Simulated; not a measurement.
# Neighbours in In₂Au, shell by shell

In₂Au (space group Fm3̄m, No. 225), a = 6.465 Å. Cell and atoms were relaxed with LDA.

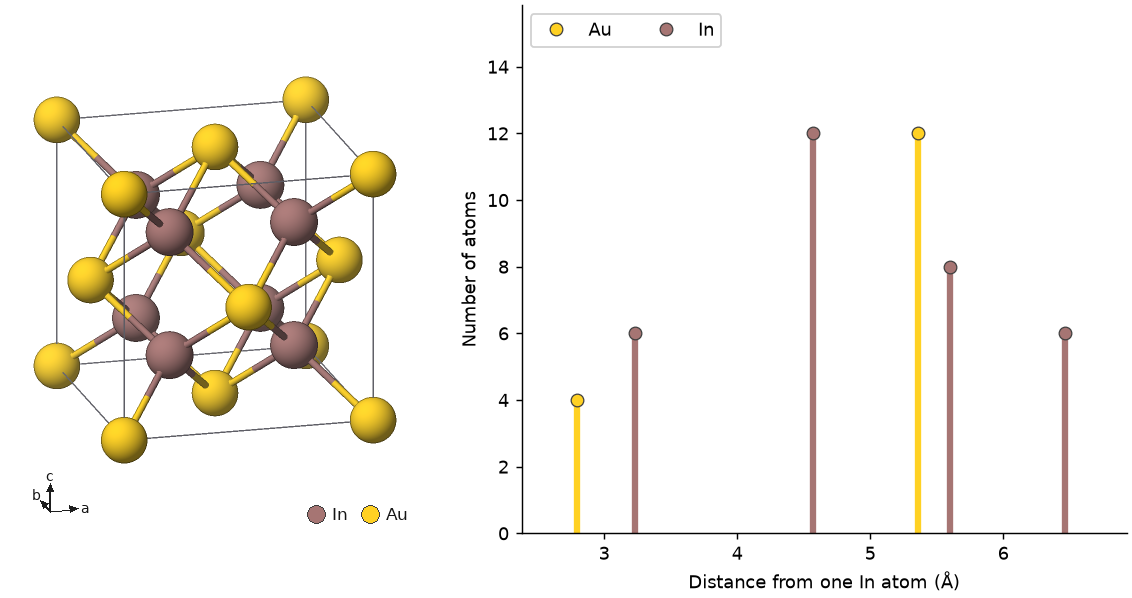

Counting outward from one In, the atoms come in shells: 4 Au at 2.80 Å, 6 In at 3.23 Å, 12 In at 4.57 Å and 12 Au at 5.36 Å. These are the distances at which a pair distribution function of the crystal peaks. The nearest other In atoms lie 3.23 Å away, 1.15 times as far as the first shell.

| distance (Å) | element | atoms |
| --- | --- | --- |
| 2.799 | Au | 4 |
| 3.233 | In | 6 |
| 4.571 | In | 12 |
| 5.361 | Au | 12 |
| 5.599 | In | 8 |
| 6.465 | In | 6 |

Run time: 7.7 s on 4 threads of Arm Neoverse V2, shared host (cell relaxation, LDA, In2Au, 3 atoms, k-mesh 12×12×12, cutoff 420 eV).
